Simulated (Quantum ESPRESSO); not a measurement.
# Collinear magnetic orders of LiAg3Ir2O6 with Quantum ESPRESSO

Aim: find out which collinear order of LiAg3Ir2O6 costs least.

Program: Quantum ESPRESSO 7.5. Level of theory: LDA; plane waves with GBRV 1.5 LDA potentials, no spin-orbit coupling. Results are calculated unless marked as measured.

## (1) The starting structure

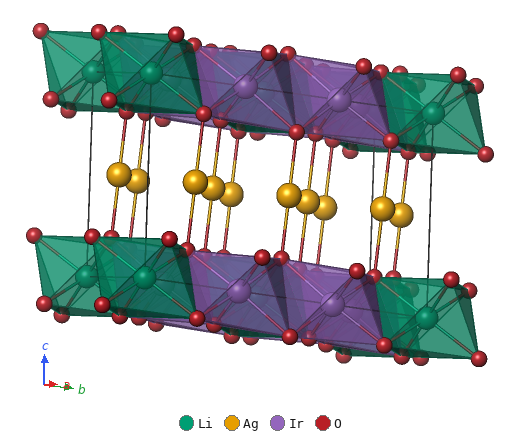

The starting structure, seen from a free direction (lithium teal, silver orange, iridium purple, oxygen red). This picture shows the conventional cell, with its axes. Some periodic images of atoms are drawn too.

The cell comes from the Crystallography Open Database.

## (2) Run 1, typed as ferro ++

The signs are those of the starting moments on the seeded atoms, the atoms that are given a moment.

The input, pw.in:

```
&CONTROL
  calculation = 'scf'
  prefix = 'pwscf'
  outdir = './tmp'
  pseudo_dir = './pseudo'
  disk_io = 'nowf'
/
&SYSTEM
  ibrav = 0
  celldm(1) = 8
  nat = 12
  ntyp = 4
  ecutwfc = 40
  ecutrho = 280
  nbnd = 81
  occupations = 'smearing'
  smearing = 'fd'
  degauss = 0.00367493
  nspin = 2
  starting_magnetization(1) = 0
  starting_magnetization(2) = 0
  starting_magnetization(3) = 0.0667
  starting_magnetization(4) = 0
/
&ELECTRONS
  conv_thr = 2.4d-08
  electron_maxstep = 150
  mixing_beta = 0.3
/
ATOMIC_SPECIES
Li      6.9400 li_lda_v1.4.uspp.F.UPF
Ag    107.8682 ag_lda_v1.4.uspp.F.UPF
Ir    192.2170 ir_lda_v1.2.uspp.F.UPF
O      15.9990 o_lda_v1.2.uspp.F.UPF
CELL_PARAMETERS alat
   0.6244009439412   -1.0806989383086    0.0000000000000
   0.6244009439412    1.0806989383086    0.0000000000000
  -0.4250844905124    0.0000000000000    1.4761234907103
ATOMIC_POSITIONS crystal
Li      0.0000000000    0.0000000000    0.0000000000
Ag      0.1680000000    0.8320000000    0.5000000000
Ag      0.8320000000    0.1680000000    0.5000000000
Ag      0.5000000000    0.5000000000    0.5000000000
Ir      0.6661000000    0.3339000000    0.0000000000
Ir      0.3339000000    0.6661000000    0.0000000000
O       0.4050000000    0.4050000000    0.1900000000
O       0.5950000000    0.5950000000    0.8100000000
O       0.0630000000    0.7270000000    0.1660000000
O       0.2730000000    0.9370000000    0.8340000000
O       0.9370000000    0.2730000000    0.8340000000
O       0.7270000000    0.0630000000    0.1660000000
K_POINTS automatic
4 4 4 0 0 0
```

On the command line:

```console
$ OMP_NUM_THREADS=1 mpirun -n 4 pw.x -nk 4 -in pw.in > pw.out
```

The program printed:

```text
Program PWSCF v.7.5 starts

     Message from routine setup:
     using ibrav=0 with symmetry is DISCOURAGED, use correct ibrav instead

     K-points division:     npool     =       4
     Subspace diagonalization in iterative solution of the eigenvalue problem:

     G-vector sticks info
     --------------------
     sticks:   dense  smooth     PW     G-vecs:    dense   smooth      PW
     Sum        1921    1099    349                80675    34805    6159

     Using Slab Decomposition

     bravais-lattice index     =            0
     lattice parameter (alat)  =       8.0000  a.u.
     unit-cell volume          =    1019.9783 (a.u.)^3
     number of atoms/cell      =           12
     number of atomic types    =            4
     number of electrons       =       126.00
     number of Kohn-Sham states=           81
     kinetic-energy cutoff     =      40.0000  Ry
     charge density cutoff     =     280.0000  Ry
     scf convergence threshold =      2.4E-08
     mixing beta               =       0.3000
     number of iterations used =            8  plain     mixing
     Exchange-correlation= SLA  PZ   NOGX NOGC
                           (   1   1   0   0   0   0   0)

     celldm(1)=   8.000000  celldm(2)=   0.000000  celldm(3)=   0.000000
     celldm(4)=   0.000000  celldm(5)=   0.000000  celldm(6)=   0.000000

     crystal axes: (cart. coord. in units of alat)
               a(1) = (   0.624401  -1.080699   0.000000 )
               a(2) = (   0.624401   1.080699   0.000000 )
               a(3) = (  -0.425084   0.000000   1.476123 )

     reciprocal axes: (cart. coord. in units 2 pi/alat)
               b(1) = (  0.800768 -0.462664  0.230600 )
               b(2) = (  0.800768  0.462664  0.230600 )
               b(3) = ( -0.000000  0.000000  0.677450 )

     PseudoPot. # 1 for Li read from file:
     li_lda_v1.4.uspp.F.UPF
     Pseudo is Ultrasoft, Zval =  3.0
     Generated by new atomic code, or converted to UPF format
     Using radial grid of  751 points,  5 beta functions with:
                l(1) =   0
                l(2) =   0
                l(3) =   0
                l(4) =   1
                l(5) =   1
     Q(r) pseudized with 10 coefficients,  rinner =    1.150   1.150   1.150

     PseudoPot. # 2 for Ag read from file:
     ag_lda_v1.4.uspp.F.UPF
     Pseudo is Ultrasoft + core correction, Zval = 19.0
     Generated by new atomic code, or converted to UPF format
     Using radial grid of  887 points,  6 beta functions with:
                l(1) =   0
                l(2) =   0
                l(3) =   1
                l(4) =   1
                l(5) =   2
                l(6) =   2
     Q(r) pseudized with  6 coefficients,  rinner =    1.300   1.300   1.300
                                                       1.300   1.300

     PseudoPot. # 3 for Ir read from file:
     ir_lda_v1.2.uspp.F.UPF
     Pseudo is Ultrasoft + core correction, Zval = 15.0
     Generated by new atomic code, or converted to UPF format
     Using radial grid of  983 points,  7 beta functions with:
                l(1) =   0
                l(2) =   0
                l(3) =   1
                l(4) =   1
                l(5) =   1
                l(6) =   2
                l(7) =   2
     Q(r) pseudized with  8 coefficients,  rinner =    1.400   1.400   1.400
                                                       1.400   1.400

     PseudoPot. # 4 for O  read from file:
     o_lda_v1.2.uspp.F.UPF
     Pseudo is Ultrasoft + core correction, Zval =  6.0
     Generated by new atomic code, or converted to UPF format
     Using radial grid of  737 points,  5 beta functions with:
                l(1) =   0
                l(2) =   0
                l(3) =   1
                l(4) =   1
                l(5) =   2
     Q(r) pseudized with  8 coefficients,  rinner =    0.900   0.900   0.900
                                                       0.900   0.900

     atomic species   valence    mass     pseudopotential
     Li                3.00     6.94000     Li( 1.00)
     Ag               19.00   107.86820     Ag( 1.00)
     Ir               15.00   192.21700     Ir( 1.00)
     O                 6.00    15.99900     O ( 1.00)

     Starting magnetic structure
     atomic species   magnetization
     Li              0.000
     Ag              0.000
     Ir              0.067
     O               0.000

      4 Sym. Ops., with inversion, found

   Cartesian axes

     site n.     atom                  positions (alat units)
         1        Li     tau(   1) = (   0.0000000   0.0000000   0.0000000  )
         2        Ag     tau(   2) = (   0.4118587   0.7175841   0.7380617  )
         3        Ag     tau(   3) = (   0.4118587  -0.7175841   0.7380617  )
         4        Ag     tau(   4) = (   0.4118587   0.0000000   0.7380617  )
         5        Ir     tau(   5) = (   0.6244009  -0.3590082   0.0000000  )
         6        Ir     tau(   6) = (   0.6244009   0.3590082   0.0000000  )
         7        O      tau(   7) = (   0.4249987   0.0000000   0.2804635  )
         8        O      tau(   8) = (   0.3987187  -0.0000000   1.1956600  )
         9        O      tau(   9) = (   0.4227127   0.7175841   0.2450365  )
        10        O      tau(  10) = (   0.4010047   0.7175841   1.2310870  )
        11        O      tau(  11) = (   0.4010047  -0.7175841   1.2310870  )
        12        O      tau(  12) = (   0.4227127  -0.7175841   0.2450365  )

     number of k points=    24  Fermi-Dirac smearing, width (Ry)=  0.0037
                       cart. coord. in units 2pi/alat
        k(    1) = (   0.0000000   0.0000000   0.0000000), wk =   0.0156250
        k(    2) = (   0.0000000   0.0000000   0.1693625), wk =   0.0312500
        k(    3) = (   0.0000000   0.0000000  -0.3387250), wk =   0.0156250
        k(    4) = (   0.2001919   0.1156659   0.0576500), wk =   0.0625000
        k(    5) = (   0.2001919   0.1156659   0.2270125), wk =   0.0625000
        [... 19 further k-points ...]

     Dense  grid:    80675 G-vectors     FFT dimensions: (  54,  54,  72)

     Smooth grid:    34805 G-vectors     FFT dimensions: (  45,  45,  50)

     Check: negative core charge=   -0.000002
     Generating pointlists ...
     new r_m :   0.1989 (alat units)  1.5915 (a.u.) for type    1
     new r_m :   0.1888 (alat units)  1.5107 (a.u.) for type    2
     new r_m :   0.1975 (alat units)  1.5802 (a.u.) for type    3
     new r_m :   0.1888 (alat units)  1.5107 (a.u.) for type    4

     Initial potential from superposition of free atoms

     starting charge     123.0491, renormalised to     126.0000

     negative rho (up, down):  3.868E-01 3.383E-01
     Starting wfcs are   92 randomized atomic wfcs

     Self-consistent Calculation

     iteration #  1     ecut=    40.00 Ry     beta= 0.30
     Davidson diagonalization with overlap
     ethr =  1.00E-02,  avg # of iterations =  2.6

     negative rho (up, down):  3.549E-01 3.125E-01

     total energy              =   -1456.03815103 Ry
     estimated scf accuracy    <      11.56688665 Ry

     total magnetization       =     0.97 Bohr mag/cell
     absolute magnetization    =     1.11 Bohr mag/cell

     iteration #  2     ecut=    40.00 Ry     beta= 0.30
     Davidson diagonalization with overlap
     ethr =  9.18E-03,  avg # of iterations =  2.0

     negative rho (up, down):  3.463E-01 3.052E-01

     total energy              =   -1458.42573821 Ry
     estimated scf accuracy    <       1.01390527 Ry

     total magnetization       =     1.38 Bohr mag/cell
     absolute magnetization    =     1.48 Bohr mag/cell

     iteration #  3     ecut=    40.00 Ry     beta= 0.30
     Davidson diagonalization with overlap
     ethr =  8.05E-04,  avg # of iterations =  3.2

     negative rho (up, down):  3.433E-01 3.055E-01

     total energy              =   -1458.55265539 Ry
     estimated scf accuracy    <       0.20833665 Ry

     total magnetization       =     1.01 Bohr mag/cell
     absolute magnetization    =     1.09 Bohr mag/cell

     [... further iterations left out ...]

     iteration # 14     ecut=    40.00 Ry     beta= 0.30
     Davidson diagonalization with overlap
     ethr =  1.56E-09,  avg # of iterations =  2.9

     negative rho (up, down):  3.270E-01 3.022E-01

     total energy              =   -1458.57830925 Ry
     estimated scf accuracy    <       0.00000087 Ry

     total magnetization       =     1.07 Bohr mag/cell
     absolute magnetization    =     1.14 Bohr mag/cell

     iteration # 15     ecut=    40.00 Ry     beta= 0.30
     Davidson diagonalization with overlap
     ethr =  6.90E-10,  avg # of iterations =  2.3

     negative rho (up, down):  3.268E-01 3.025E-01

     total energy              =   -1458.57831286 Ry
     estimated scf accuracy    <       0.00000032 Ry

     total magnetization       =     1.04 Bohr mag/cell
     absolute magnetization    =     1.10 Bohr mag/cell

     iteration # 16     ecut=    40.00 Ry     beta= 0.30
     Davidson diagonalization with overlap
     ethr =  2.53E-10,  avg # of iterations =  2.7

     negative rho (up, down):  3.266E-01 3.026E-01

     total energy              =   -1458.57831430 Ry
     estimated scf accuracy    <       0.00000010 Ry

     total magnetization       =     1.02 Bohr mag/cell
     absolute magnetization    =     1.08 Bohr mag/cell

     iteration # 17     ecut=    40.00 Ry     beta= 0.30
     Davidson diagonalization with overlap
     ethr =  7.98E-11,  avg # of iterations =  2.8

     negative rho (up, down):  3.266E-01 3.026E-01

     Magnetic moment per site  (integrated on atomic sphere of radius R)
     atom   1 (R=0.199)  charge=  2.1737  magn=  0.0035
     atom   2 (R=0.189)  charge= 14.7285  magn=  0.0081
     atom   3 (R=0.189)  charge= 14.7285  magn=  0.0081
     atom   4 (R=0.189)  charge= 14.7050  magn=  0.0193
     atom   5 (R=0.198)  charge=  9.8988  magn=  0.2479
     atom   6 (R=0.198)  charge=  9.8988  magn=  0.2479
     atom   7 (R=0.189)  charge=  5.2716  magn=  0.0474
     atom   8 (R=0.189)  charge=  5.2716  magn=  0.0474
     atom   9 (R=0.189)  charge=  5.2671  magn=  0.0352
     atom  10 (R=0.189)  charge=  5.2671  magn=  0.0352
     atom  11 (R=0.189)  charge=  5.2671  magn=  0.0352
     atom  12 (R=0.189)  charge=  5.2671  magn=  0.0352

     End of self-consistent calculation

     [... lines left out ...]
     the Fermi energy is    11.5022 ev

!    total energy              =   -1458.57831493 Ry
     estimated scf accuracy    <          9.8E-09 Ry
     smearing contrib. (-TS)   =      -0.00549462 Ry
     internal energy E=F+TS    =   -1458.57282032 Ry

     The total energy is F=E-TS. E is the sum of the following terms:
     one-electron contribution =    -608.47336367 Ry
     hartree contribution      =     366.89454569 Ry
     xc contribution           =    -231.86571434 Ry
     ewald contribution        =    -985.12828800 Ry

     total magnetization       =     1.01 Bohr mag/cell
     absolute magnetization    =     1.07 Bohr mag/cell

     convergence has been achieved in  17 iterations

=------------------------------------------------------------------------------=
   JOB DONE.
=------------------------------------------------------------------------------=
```

Elapsed: 2.7 min, on 4 MPI ranks of Arm Neoverse V2, shared host; peak memory 1.1 GiB; 11 min of CPU time.

Spin moment in the atom's sphere by atom:

```tsv
atom	spin moment in the atom's sphere (μB)
Li1	0.004
Ag2	0.008
Ag3	0.008
Ag4	0.019
Ir5	0.248
Ir6	0.248
O7	0.047
O8	0.047
O9	0.035
O10	0.035
O11	0.035
O12	0.035
```

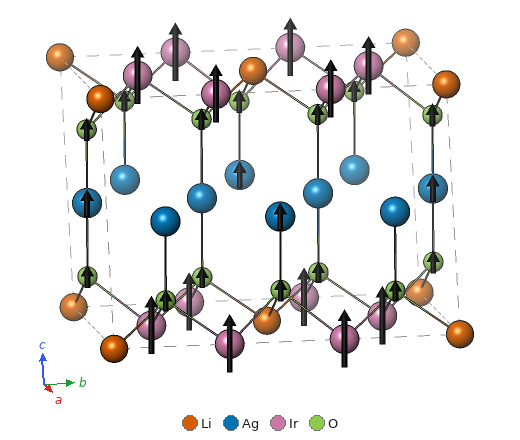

Spin moment in the atom's sphere as arrows, the longest 0.248 μB. Up and down stand for the sign. Arrows give size and sign along the axis of quantisation, drawn up and down the page. Each arrow also spans its atom, so small moments look longer than they are. Some periodic images of atoms are drawn too.

Read from the output:

```yaml
smearing_term_ts: 0.07476 eV
magnetization: 1.007 μB
absolute_magnetization: 1.071 μB
final_state: ferromagnetic
```

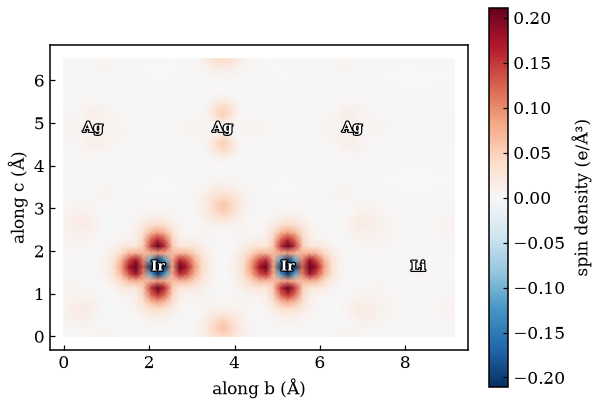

Spin density in the bc plane of the conventional cell at fractional x = 0.000, with atoms of Li and Ag and Ir within 0.2 Å of it. The map starts off the cell's origin, so that atoms lie inside it.

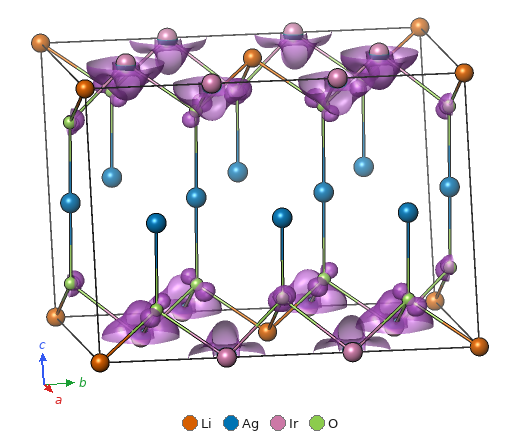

Surfaces of spin density = ±0.063 e/Å³, which hold about 50 % of the integral of its size. The two colours are the two signs.

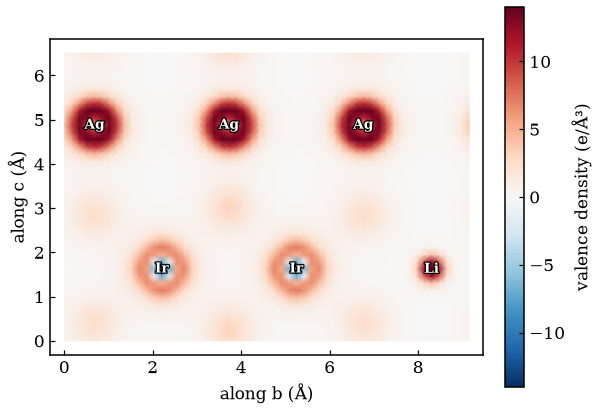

Valence density in the bc plane of the conventional cell at fractional x = 0.000, with atoms of Li and Ag and Ir within 0.2 Å of it. It is the smooth field of the valence electrons, not physical close to the nuclei. The map starts off the cell's origin, so that atoms lie inside it.

(Part 1 of 2 ends here.)

[Logs and program files are shortened in this print: banners, set-up blocks, solver, clock and traceback lines can be left out without a mark of their own.]

[Logs are printed without paths, hosts, clocks, repeated set-up lines and the standing remarks that a program may print on its own settings, such as how far it seeks lower states.]

[Hosts, paths, dates, database ids (printed as entryN), source tags and the programs' standing remarks are cut or masked in the printed files.]

[Where a cell is said to come from a database of computed structures, the database is the Materials Project.]
